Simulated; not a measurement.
# O interstitial in GaP: how the atoms around it move

An O interstitial in GaP, a crystal with space group F4̄3m: charge state −2, in a supercell of 55 atoms. The atoms were relaxed with r²SCAN.

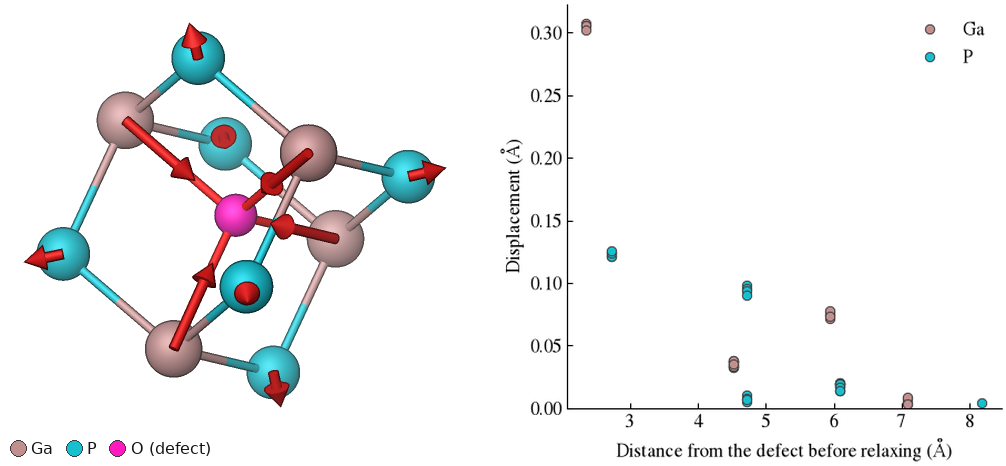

Left: the surroundings of the defect before relaxing, with arrows 5 times as long as the displacements. Right: how far each other atom moves.

The nearest neighbours of the O atom are four Ga. Their distance from it shrinks from 2.36 to 2.06 Å on average. The largest displacement of another atom is 0.31 Å; beyond 5.8 Å, half the shortest distance between a defect and its periodic image, no atom moves by more than 0.08 Å.

Run time: 8.9 min on 4 threads of Arm Neoverse V2, shared host (relaxation of atoms, r2SCAN, Ga27P27O, 55 atoms, charge -2, k-mesh 2×2×2, cutoff 500 eV).
